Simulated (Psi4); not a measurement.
**C3H4 (cyclopropene) at M06-2X/aug-cc-pVDZ**

What is the vertical ionisation energy of C3H4 (cyclopropene) at M06-2X/aug-cc-pVDZ? 

The results are computed with Psi4 1.11.

**The experiment to reproduce.**

From NIST CCCBDB, for the gas: dipole moment 0.45 D.

The runs below are set against these values where they give the same quantity.

## (1) Starting point

The species is C3H4 (7 atoms), meant as a singlet with charge 0. SMILES: `C1=CC1`. The shape is that of a PBE0-D4/def2-TZVP optimisation.

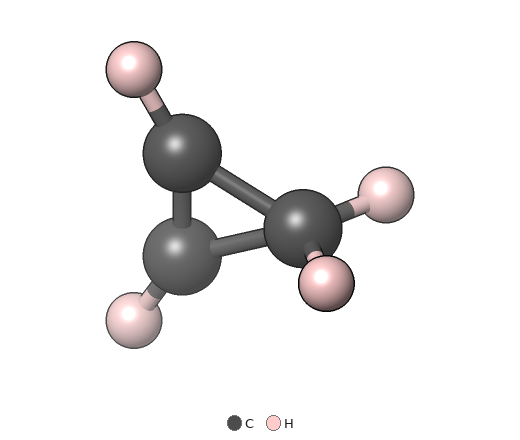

Viewed from a chosen angle; carbon dark grey, hydrogen pink.

## (2) Energy and gradient at M06-2X/aug-cc-pVDZ

The input, c3h4.inp:

```
memory 1.6 GB

molecule {
  0 1
  C     -1.42124412    -0.46965363    -0.71180314
  C      0.40623443     1.05529866    -1.21180577
  C      0.64458558    -0.37191700     1.22159456
  H     -3.20325586    -1.30678341    -1.22280398
  H      1.26736372     2.42376273    -2.44600480
  H      0.32208492     0.60097070     3.00946444
  H      1.98423133    -1.93167804     1.36133980
  units au
  symmetry c1
  no_reorient
  no_com
}

set globals {
  basis aug-cc-pVDZ
  puream true
  e_convergence 1e-09
  d_convergence 1e-08
  scf_type pk
  dft_radial_points 99
  dft_spherical_points 590
}

E, wfn = gradient('m06-2x', return_wfn=True)
oeprop(wfn, 'MAYER_INDICES', 'QUADRUPOLE', 'DIPOLE', title='M06-2X')
print_variables()
```

Command:

```console
$ psi4 -i c3h4.inp -o c3h4.out -n 1
```

c3h4.out:

```text
[...]
  Running in c1 symmetry.
[...]
  Nuclear repulsion =   64.112493733963035
[...]
  Multiplicity = 1
[...]
  Nalpha       = 11
  Nbeta        = 11
[...]
    Number of basis functions: 105
[...]
   @RKS iter   1:  -116.35941602202911   -2.46339e-01   5.98401e-03 DIIS/ADIIS
[...]
   @RKS iter  10:  -116.57935906971053   -4.83169e-13   9.91051e-09 DIIS
[...]
    Orbital Energies [Eh]
    ---------------------
    Doubly Occupied:
       1A    -10.564106     2A    -10.562606     3A    -10.556696
       4A     -0.974108     5A     -0.684424     6A     -0.643726
       7A     -0.574286     8A     -0.506853     9A     -0.408897
      10A     -0.352476    11A     -0.310525
[...]
  @RKS Final Energy:  -116.57935906971053
   => Energetics <=
    Nuclear Repulsion Energy =             64.1124937339630350
    One-Electron Energy =                -282.0761941743993475
    Two-Electron Energy =                 109.9209786536665945
    DFT Exchange-Correlation Energy =      -8.5366372829408341
    Empirical Dispersion Energy =           0.0000000000000000
    VV10 Nonlocal Energy =                  0.0000000000000000
    Total Energy =                       -116.5793590697105344
[...]
  -Total Gradient:
     Atom            X                  Y                   Z
    ------   -----------------  -----------------  -----------------
       1        0.009243863132     0.006092011158    -0.000046926847
       2       -0.006952301319    -0.007415506528     0.004390654625
       3       -0.002968835622     0.001714566281    -0.005621876642
       4        0.003576638072     0.001795335592     0.000847460897
       5       -0.001892606546    -0.002766460648     0.002343455132
       6        0.000678976772    -0.001500248481    -0.002114345671
       7       -0.001676685314     0.002075082327     0.000218726184
[...]
 Multipole Moments:
 ------------------------------------------------------------------------------------
     Multipole            Electronic (a.u.)      Nuclear  (a.u.)        Total (a.u.)
 ------------------------------------------------------------------------------------
 L = 1.  Multiply by 2.5417464519 to convert [e a0] to [Debye]
 Dipole X            :          1.7641407           -1.8521206           -0.0879798
 Dipole Y            :         -1.0178760            1.0686402            0.0507642
 Dipole Z            :          3.3433592           -3.5100906           -0.1667314
 Magnitude           :                                                    0.1952353
 L = 2.  Multiply by 1.3450342976 to convert [e a0^2] to [Debye ang]
 Quadrupole XX       :        -44.7725213           31.5106826          -13.2618387
 Quadrupole XY       :         -7.8896939            8.7571707            0.8674768
[...]
```

Run time: 37 s. Hardware: 1 thread of Intel Xeon 6975P-C (Granite Rapids), shared host; peak memory 0.7 GiB.

## (3) The doublet cation: the energy at UM06-2X/aug-cc-pVDZ

The input, c3h4.xyz:

```xyz
7
C3H4
C     -0.752090    -0.248530    -0.376670
C      0.214970     0.558440    -0.641260
C      0.341100    -0.196810     0.646440
H     -1.695090    -0.691520    -0.647080
H      0.670660     1.282600    -1.294370
H      0.170440     0.318020     1.592540
H      1.050010    -1.022200     0.720390
```

The input, job.py:

```python
import psi4

psi4.set_memory('1600 MB')
psi4.set_num_threads(1)
psi4.core.set_output_file('output.dat', False)

with open('c3h4.xyz') as f:
    atoms = ''.join(f.readlines()[2:])
molecule = psi4.geometry('1 2\n' + atoms + 'symmetry c1')

psi4.set_options({
    'reference': 'uks',
    'puream': True,
    'e_convergence': 1e-09,
    'd_convergence': 1e-08,
    'scf_type': 'pk',
    'dft_radial_points': 99,
    'dft_spherical_points': 590,
    'maxiter': 100,
})

e_tot, wfn = psi4.energy("m06-2x/aug-cc-pVDZ", molecule=molecule, return_wfn=True)
psi4.oeprop(wfn, "MULLIKEN_CHARGES", "WIBERG_LOWDIN_INDICES", "LOWDIN_CHARGES")
print('E =', round(e_tot, 9))
```

Command:

```console
$ python job.py
```

output.dat, cut to the lines that bear on the results:

```text
[...]
  Running in c1 symmetry.
[...]
  Nuclear repulsion =   64.112493711741223
[...]
  Multiplicity = 2
[...]
  Nalpha       = 11
  Nbeta        = 10
[...]
    Number of basis functions: 105
[...]
   @UKS iter   1:  -116.12693640071635   -1.38596e-02   3.84799e-03 ADIIS/DIIS
[...]
   @UKS iter  12:  -116.21758215724745   -2.99849e-12   2.72693e-09 DIIS
[...]
   @S^2 Observed:                7.535966775E-01
[...]
  @UKS Final Energy:  -116.21758215724745
   => Energetics <=
    Nuclear Repulsion Energy =             64.1124937117412230
    One-Electron Energy =                -275.6139985289912602
    Two-Electron Energy =                 103.6530996214106040
    DFT Exchange-Correlation Energy =      -8.3691769614080229
    Empirical Dispersion Energy =           0.0000000000000000
    VV10 Nonlocal Energy =                  0.0000000000000000
    Total Energy =                       -116.2175821572474490
[...]
 Multipole Moments:
 ------------------------------------------------------------------------------------
     Multipole            Electronic (a.u.)      Nuclear  (a.u.)        Total (a.u.)
 ------------------------------------------------------------------------------------
 L = 1.  Multiply by 2.5417464519 to convert [e a0] to [Debye]
 Dipole X            :         -0.4597601            0.3856001           -0.0741600
 Dipole Y            :          0.2652733           -0.2224843            0.0427890
 Dipole Z            :         -0.8713161            0.7307669           -0.1405492
 Magnitude           :                                                    0.1645743
[...]
  Mulliken Charges: (a.u.)
   Center  Symbol    Alpha    Beta     Spin     Total
       1     C     2.90013  2.45975  0.44037  0.64012
       2     C     2.90013  2.45975  0.44037  0.64012
       3     C     2.53631  2.62879 -0.09248  0.83490
       4     H     0.63448  0.65562 -0.02114 -0.29010
       5     H     0.63448  0.65562 -0.02114 -0.29009
       6     H     0.69725  0.57024  0.12701 -0.26748
       7     H     0.69724  0.57023  0.12701 -0.26747
   Total alpha = 11.00000, Total beta = 10.00000, Total charge =  1.00000
  Lowdin Charges: (a.u.)
[...]
```

The script printed:

```text
E = -116.217582157
```

It took 52 s on 1 thread of Intel Xeon 6975P-C (Granite Rapids), shared host; peak memory 0.69 GiB.

## (4) Results

Level: M06-2X/aug-cc-pVDZ.

| quantity | value |
| --- | --- |
| singlet C3H4: total energy | -116.57936 Eh |
| singlet C3H4: dipole moment | 0.50 D |
| singlet C3H4: HOMO energy | -8.45 eV |
| singlet C3H4: LUMO energy | 0.10 eV |
| singlet C3H4: HOMO–LUMO gap | 8.55 eV |
| singlet C3H4: largest force on an atom | 0.569 eV/Å |
| doublet cation: total energy | -116.21758 Eh |
| doublet cation: HOMO energy (highest over α and β) | -16.97 eV |
| doublet cation: LUMO energy (lowest over α and β) | -11.07 eV |
| doublet cation: ⟨S²⟩ | 0.754 |
| vertical ionisation energy (to the doublet cation) | 9.844 eV |

What this shows: Removing an electron at fixed nuclei costs 9.84 eV (227 kcal/mol). The largest force (singlet C3H4) is 0.57 eV/Å: the shape isn't a stationary point for this species at this level. The negative HOMO energy of the first species, 8.45 eV, lies 1.39 eV below that difference. At M06-2X/aug-cc-pVDZ: The measured dipole moment is 0.45 D (NIST CCCBDB); the computed value is 0.05 D (10 %) too high.
